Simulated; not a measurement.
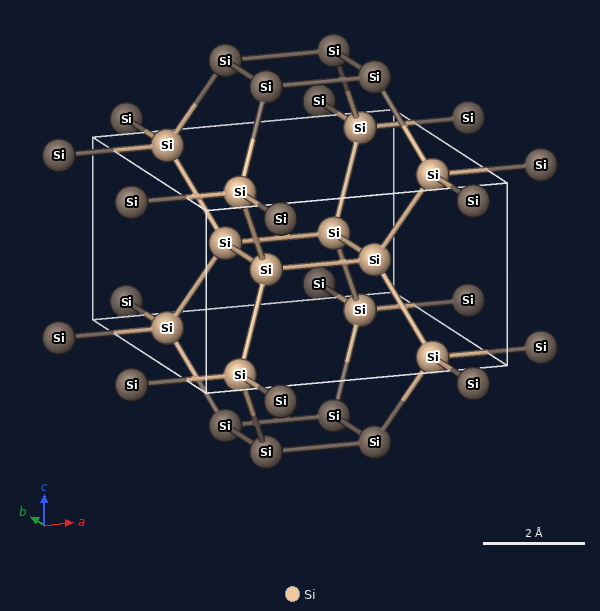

Fig. 1: The structure as given in the input (ball-and-stick view of the cell 2 times as large as that of the calculation, set on its symmetry axes, seen slightly off an axis; neighbours outside the cell are drawn fainter).

# Single-point calculation of Si

- system: Si (I4/mmm, 4 atoms in the cell)
- method: DFT, PBE, plane waves, PAW, spin-polarised

The structure derives from a Materials Project entry. Some settings of this run were made unusual or wrong on purpose.

## Input file
```yaml
crystal:
  lattice:
    - [-3.1912827374, 3.1912827374, 1.8673059787]
    - [3.1912827374, -3.1912827374, 1.8673059787]
    - [3.1912827374, 3.1912827374, -1.8673059787]
  atoms:
    - { symbol: Si, position: [0.1798935099, 0.1798935099, 0.3597870198] }
    - { symbol: Si, position: [0.8201064901, 0.8201064901, 0.6402129802] }
    - { symbol: Si, position: [0.1798935099, 0.8201064901, 0.0] }
    - { symbol: Si, position: [0.8201064901, 0.1798935099, 0.0] }
basis:
  ecutwfc: 420
kpoints:
  mp_grid: { grid: [10, 10, 10] }
hamiltonian:
  xc: pbe
scf:
  occupations: { method: gaussian, width: 0.01 }
  max_iter: 100
output:
  forces: true
  eigenvalues: true
  stress: true
magnetization:
  spin_polarized: true
  initial_magnetization: 40
```

Hardware: 1 thread of Intel Xeon @ 2.70GHz, 189 GiB of memory available, shared host.

Launched with:
```bash
dft run input.yaml --threads 1 --pin off --max-ram 2560MiB --backend cpu --events-out ev --progress --plain --runs-dir out
```

## What the program printed
```
Engine: dft, x86_64-unknown-linux-gnu
Pseudopotentials: kind: paw
Pseudopotential: Si, paw, valence charge 4, recommended cutoff 420 eV (normal), Si.paw
Functional definition: PBE
  parameter kappa = 0.804
  parameter beta = 0.06672455060314922
  exchange = pbe_x(kappa = kappa, mu = beta*pi^2/3)
  correlation = pbe_c(beta = beta)
Crystal: 4 atoms, lattice volume = 76.069 Å³
Basis set: ecut = 420 eV, 1471 PW (Γ), exchange–correlation on 72×72×72 points (8 copies of the dense FFT grid, shifted against one another)
Bands: 34, of which v1, the nominal top of the filled ones, is band 8 counted from 1 (7 counted from 0)
Symmetry: 16 space group operations
Space group: I4/mmm (ITA 139), of the structure as read, at distance tolerance 4.2e-5 Å
Magnetic group: BNS 139.531 (UNI 1191), of the structure as read, at distance tolerance 4.2e-5 Å
k-points: 102 of 1000
Non-local potential: Si, projectors of the file, l = 0: 2, l = 1: 2, l = 2: 2
PAW form: soft (Blöchl's): semilocal exchange-correlation on the pseudo side does not see the compensation charge
PAW one-centre angular grid: Si, 110 points (default); XC on 64 Gauss nodes
Initial density: superposition of atomic densities (chi_scale 0.1, normalization cell)
Starting moments: Σ|m| = 40 μB on 4 of 4 sites
Initial wavefunctions: pseudopotential atomic-orbital guess
Functional: x = pbe(κ = 0.804, μ = 0.2195149727645171), c = pbe(β = 0.06672455060314922)
SCF iter   1: F=—  HF=-2529.658734 eV  |F-HF|=—  |Δ(HF+E_count)|=         —  Δρ=1.08e-1 (↑9.67e-2 ↓1.08e-1)  dr2=1.53e0  dr2_m=7.01e0  M=2.116 μB ∫|m|=2.119 μB  β_m=0.30  ethr=3.10e-3  ⟨swp⟩=6.5  Hψ=40684  notcnv=0  defer=821
preconditioner: auto → Kerker (q_TF=auto, 2.104 Å⁻¹)  [metal: Δε(μ)=0.004 eV  Ē_g=17.070 eV  σ=0.010 eV  W_gap=0.21  n_scr=16 (ndim 8)  ℏωp=17.0 eV  f_vac=0.000  D(μ)=2.92/eV (n_scr^D=16)]
spin=Collinear: Kerker preconditioning applied to the charge; magnetization (m = ρ↑ − ρ↓) channel mixes plain (no charge-response kernel on spin).
SCF iter   2: F=—  HF=-2534.591418 eV  |F-HF|=—  |Δ(HF+E_count)|=    4.93e0  Δρ=8.30e-2 (↑7.38e-2 ↓8.30e-2)  dr2=1.08e0  dr2_m=4.07e0  M=1.137 μB ∫|m|=1.143 μB  β_m=0.30  ethr=3.10e-3  ⟨swp⟩=2.1  Hψ=11190  notcnv=0  defer=3189
SCF iter   3: F=—  HF=-2538.314330 eV  |F-HF|=—  |Δ(HF+E_count)|=    3.72e0  Δρ=5.61e-2 (↑5.61e-2 ↓5.42e-2)  dr2=7.22e-2  dr2_m=2.09e0  M=0.640 μB ∫|m|=0.645 μB  β_m=0.30  ethr=3.10e-3  ⟨swp⟩=2.6  Hψ=7779  notcnv=0  defer=3189
SCF iter   4: F=—  HF=-2540.334231 eV  |F-HF|=—  |Δ(HF+E_count)|=    2.02e0  Δρ=4.15e-2 (↑4.00e-2 ↓4.15e-2)  dr2=3.43e-2  dr2_m=1.15e0  M=0.272 μB ∫|m|=0.284 μB  β_m=0.30  ethr=4.51e-4  ⟨swp⟩=2.4  Hψ=10398  notcnv=0  defer=3235
SCF iter   5: F=—  HF=-2541.392952 eV  |F-HF|=—  |Δ(HF+E_count)|=    1.06e0  Δρ=2.99e-2 (↑2.99e-2 ↓2.90e-2)  dr2=1.41e-2  dr2_m=5.98e-1  M=0.133 μB ∫|m|=0.153 μB  β_m=0.30  ethr=2.14e-4  ⟨swp⟩=2.4  Hψ=7397  notcnv=0  defer=3236
SCF iter   6: F=—  HF=-2541.923532 eV  |F-HF|=—  |Δ(HF+E_count)|=   5.31e-1  Δρ=2.09e-2 (↑2.09e-2 ↓2.08e-2)  dr2=8.86e-4  dr2_m=3.02e-1  M=0.082 μB ∫|m|=0.102 μB  β_m=0.30  ethr=8.80e-5  ⟨swp⟩=2.5  Hψ=7452  notcnv=0  defer=3236
SCF iter   7: F=—  HF=-2542.182635 eV  |F-HF|=—  |Δ(HF+E_count)|=   2.59e-1  Δρ=1.49e-2 (↑1.47e-2 ↓1.49e-2)  dr2=5.09e-4  dr2_m=1.54e-1  M=0.042 μB ∫|m|=0.063 μB  β_m=0.30  ethr=5.54e-6  ⟨swp⟩=2.2  Hψ=7685  notcnv=0  defer=3241
Mixer restart at iter 7: flushing history
spin-set hold released at iteration 7 (site moments contracting): the magnetisation degrees of freedom join the quasi-Newton model from the next iteration; the mixer history was flushed
SCF iter   8: F=—  HF=-2542.313492 eV  |F-HF|=—  |Δ(HF+E_count)|=   1.31e-1  Δρ=1.05e-2 (↑1.04e-2 ↓1.05e-2)  dr2=3.69e-4  dr2_m=7.63e-2  M=0.033 μB ∫|m|=0.049 μB  β_m=0.65  ethr=3.18e-6  ⟨swp⟩=2.0  Hψ=7398  notcnv=0  defer=3241
SCF iter   9: F=—  HF=-2542.445656 eV  |F-HF|=—  |Δ(HF+E_count)|=   1.32e-1  Δρ=2.42e-4 (↑2.42e-4 ↓2.33e-4)  dr2=1.29e-4  dr2_m=2.52e-5  M=0.004 μB ∫|m|=0.009 μB  β_m=0.82  ethr=2.31e-6  ⟨swp⟩=3.3  Hψ=8993  notcnv=0  defer=3241
SCF iter  10: F=—  HF=-2542.445769 eV  |F-HF|=—  |Δ(HF+E_count)|=   1.12e-4  Δρ=1.13e-4 (↑1.13e-4 ↓8.64e-5)  dr2=3.93e-5  dr2_m=3.03e-6  M=0.003 μB ∫|m|=0.005 μB  β_m=0.91  ethr=8.07e-7  ⟨swp⟩=2.6  Hψ=5552  notcnv=0  defer=3241
SCF iter  11: F=—  HF=-2542.445748 eV  |F-HF|=—  |Δ(HF+E_count)|=   2.01e-5  Δρ=2.24e-5 (↑2.24e-5 ↓1.98e-5)  dr2=1.47e-6  dr2_m=1.13e-7  M=0.001 μB ∫|m|=0.001 μB  β_m=0.96  ethr=2.45e-7  ⟨swp⟩=2.0  Hψ=7229  notcnv=0  defer=3241
SCF iter  12: F=—  HF=-2542.445751 eV  |F-HF|=—  |Δ(HF+E_count)|=   2.89e-6  Δρ=4.46e-6 (↑3.25e-6 ↓4.46e-6)  dr2=3.19e-8  dr2_m=6.58e-9  M=0.000 μB ∫|m|=0.000 μB  β_m=0.98  ethr=6.25e-10  ⟨swp⟩=11.6  Hψ=51113  notcnv=0
SCF iter  13: F=—  HF=-2542.445751 eV  |F-HF|=—  |Δ(HF+E_count)|=   7.19e-8  Δρ=1.02e-6 (↑1.02e-6 ↓7.85e-7)  dr2=4.88e-9  dr2_m=1.41e-10  M=0.000 μB ∫|m|=0.000 μB  β_m=0.99  ethr=1.99e-10  ⟨swp⟩=4.6  Hψ=18959  notcnv=0
SCF iter  14: F=-2542.445751 eV  HF=-2542.445751 eV  |F-HF|=2.67e-10  |Δ(HF+E_count)|=   5.42e-9  Δρ=2.76e-7 (↑2.76e-7 ↓2.51e-7)  dr2=4.48e-10  dr2_m=1.20e-11  M=0.000 μB ∫|m|=0.000 μB  ethr=3.05e-11  ⟨swp⟩=3.4  Hψ=14682  notcnv=0
SCF 1 converged in 14 iterations: F = -2542.445751 eV  dr2 = 4.48e-10
  greatest PAW one-centre occupation: 0.646 electrons in one spin orbital (limit 2), on the Si atom at site 3 (counted from 0), in its partial waves of l = 0
```

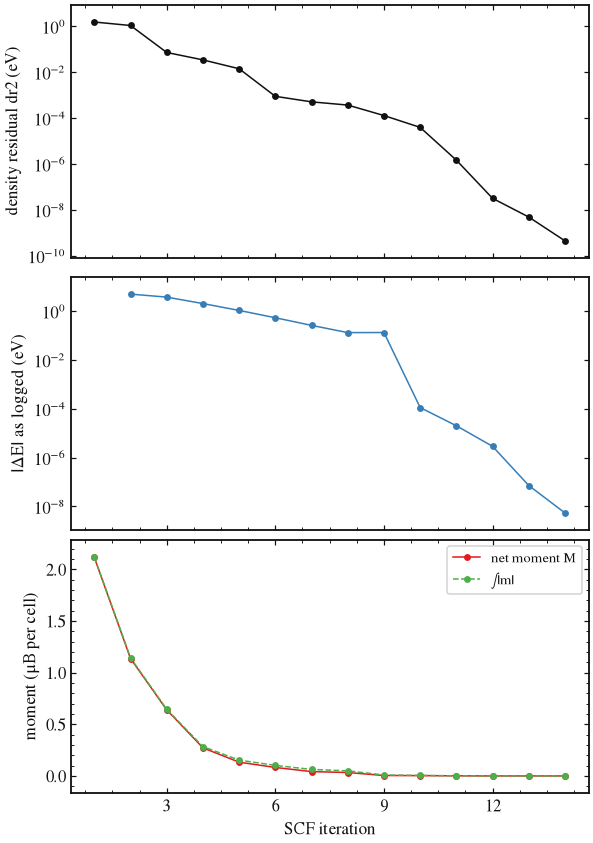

Fig. 2: Convergence of the self-consistent field: density residual dr2, size of the energy change and magnetic moment against the SCF iteration. The residual falls at every step. The net moment goes from 2.1 to 0.0 μB per cell, and ∫|m| falls to zero.

```
WARN: the starting moments were not kept: the SCF closed with an absolute magnetisation of 8.2e-6 μB, where they sum to 40 μB in size (4 sites). That is at most 0.1 of that sum. Measured as dr2_m measures the in/out step, that magnetisation stands 4.1e-12 eV from none, at or under the dr2_threshold of 1.0e-7 eV: it is no larger than a step whose dr2_m would equal this threshold. The system may hold no moment; this SCF shows only that its start led to no more than that. To try another start: raise the starting moments (crystal.atoms[].spin, magnetization.per_species, magnetization.initial_magnetization, or on a non-collinear deck that types none of these the spinor_matrix: blocks that start its atoms; where the total moment is fixed, keep their sum and leave initial_magnetization as it is; typed ones take the place of any that the run laid by itself, positive ones on a crystal's lanthanoids without a Hubbard term where scf.initial_density.shell_occupations: [] is typed) or, if the notice of its spin-set hold's release reads "site moments contracting" or "site moments show no strong build", lengthen the hold (scf.mixing.spin_hold: { on: { confirm: 4 } }). Each may lead to a state that holds a moment. A second SCF, from the converged charge density, with the starting moments and any scf.initial_density.shell_occupations laid on it anew, would have followed, and was not run: the deck does not ask for one (magnetization.retry_lost_moments is false, the default). To let it run, set magnetization.retry_lost_moments: true and run the deck again, where that key's refused combinations let it; where memory then withholds it, that run's warning says so.
SCF converged after 14 iterations
Magnetization: 0.0000 μB (8.0000 up, 8.0000 down)
Absolute magnetization: 0.0000 μB (∫|ρ↑−ρ↓|, with the PAW one-centre terms)
Spin contamination: 0.0000 ħ² per cell (⟨S²⟩ above its minimum at these occupations)
Per-site moments (μB) at R_I (Å): [(2.4850469610848403e-7, 0.9305135059562242), (2.485046960847153e-7, 0.9305135059562242), (2.485046961078877e-7, 0.9305135059562244), (2.48504696090023e-7, 0.9305135059562244)]
Free energy (F): -2542.445751 eV
Harris-Foulkes:  -2542.445751 eV  (|F-HF|=2.67e-10)
Internal energy: -2542.445715 eV  (E = F + TS)
E sigma→0 (E₀):  -2542.445733 eV
Entropy (-TS):   -0.000036 eV (-0.009 meV/atom)
Fermi energy:    7.104808 eV
--- Per-component energies (eV) ---
  E_band       = 23.341404
  E_kinetic    = 168.475477
  E_local      = -124.638364  (includes V_loc(G=0)·N_el)
  E_nonlocal   = 107.084664
  E_hartree    = 36.873760
  E_xc         = -223.737724
  E_vxc        = -190.809042  (∫ρ·V_xc dr)
  E_paw        = -2051.922633  (= ΣΔE_a)
  E_vpaw       = -10.519020  (= ΣTr[D̂ρ^β])
  E_aug_tail   = 0.000023  (compensation charges beyond the density's cutoff)
  E_ewald      = -454.580919
  E_smearing   = -0.000036  (= −TS)
  E_closure    = 0.000000  (closes the sum)
  Σ components = -2542.445751   (vs F -2542.445751, Δ=0.00e0)
--- Forces (eV/Å), atoms counted from 1 ---
  atom   1  Si    -0.00071894    -0.00071894     0.00000000
  atom   2  Si     0.00071894     0.00071894     0.00000000
  atom   3  Si     0.00071894    -0.00071894    -0.00000000
  atom   4  Si    -0.00071894     0.00071894    -0.00000000
  max |Σ_I F_I| component: 5.20e-17 eV/Å
--- Stress (GPa, compression-positive) ---
       13.459841       0.000000       0.000000
        0.000000      13.459841       0.000000
        0.000000       0.000000      13.418228
  P = ⅓ Tr σ = 13.4460 GPa (134.460 kbar)
--- Band table (eV; the first three rows and the last of 204) ---
  k-point 0 ↑: bands = ["-5.8232", "-1.0626", "1.1930", "1.1930", "2.8842", "5.2782", "5.2782", "6.4173", "8.2800", "8.8783", "8.8783", "9.2285", "9.2285", "9.9670", "12.1947", "14.2483", "14.7714", "18.2650", "19.0738", "19.0738", "19.1907", "19.1907", "19.3379", "20.4705", "20.6689", "20.9830", "23.2210", "23.2210", "24.0669", "25.6307", "25.8755", "25.8755", "26.5340", "26.9823"]
  k-point 1 ↑: bands = ["-5.7621", "-1.3414", "1.1971", "1.2443", "3.2317", "5.2030", "5.2609", "6.0491", "8.4503", "8.4761", "9.1488", "9.1552", "9.3480", "10.5453", "12.3220", "14.4986", "14.9858", "17.2331", "17.8805", "18.6762", "18.8465", "19.3728", "19.9727", "20.7344", "20.7547", "21.9691", "22.5369", "23.2777", "24.6570", "25.0819", "25.1477", "26.2459", "26.7760", "27.1001"]
  k-point 2 ↑: bands = ["-5.5814", "-1.9794", "1.2472", "1.3932", "3.9745", "5.0323", "5.2167", "5.3379", "7.9657", "8.9658", "9.0075", "9.0424", "10.2852", "11.5152", "12.6933", "15.1575", "15.5895", "15.8522", "16.1228", "17.8749", "18.0625", "19.3521", "20.3506", "20.9046", "21.0459", "21.1645", "23.3081", "24.0543", "24.6227", "24.8155", "24.8749", "25.0895", "26.3617", "26.9344"]
  k-point 101 ↓: bands = ["-3.3491", "-3.3491", "-2.6932", "1.3654", "3.6499", "6.7000", "7.1210", "7.1290", "7.1290", "10.7685", "11.0052", "11.5881", "11.5881", "11.7388", "11.9662", "14.1006", "14.3021", "14.3021", "14.5936", "17.4275", "17.4275", "18.3548", "18.3548", "18.5091", "19.3962", "20.3441", "20.3441", "21.2091", "21.3538", "23.1363", "26.1312", "26.8473", "26.8473", "28.3547"]
```

## Outcome

- outcome: converged
- space group (tolerance 0.01 Å): I4/mmm (139)
- electrons treated: 16
- free energy: −2542.4458 eV
- Fermi energy: 7.105 eV
- gap on the k-point mesh: none (metallic)
- net moment of the cell: 0.00 μB
- integrated absolute moment: 0.00 μB
- pressure: 13.45 GPa
- largest force (length of the vector): 0.001 eV/Å
- wall time: 35 s
- peak memory: 0.62 GiB

## Notes

A setting was made wrong on purpose: an impossible spin (`magnetization`). The run converged; whether the setting changed the result can't be told without a sound run beside it. The program warns: some starting moments were not kept.
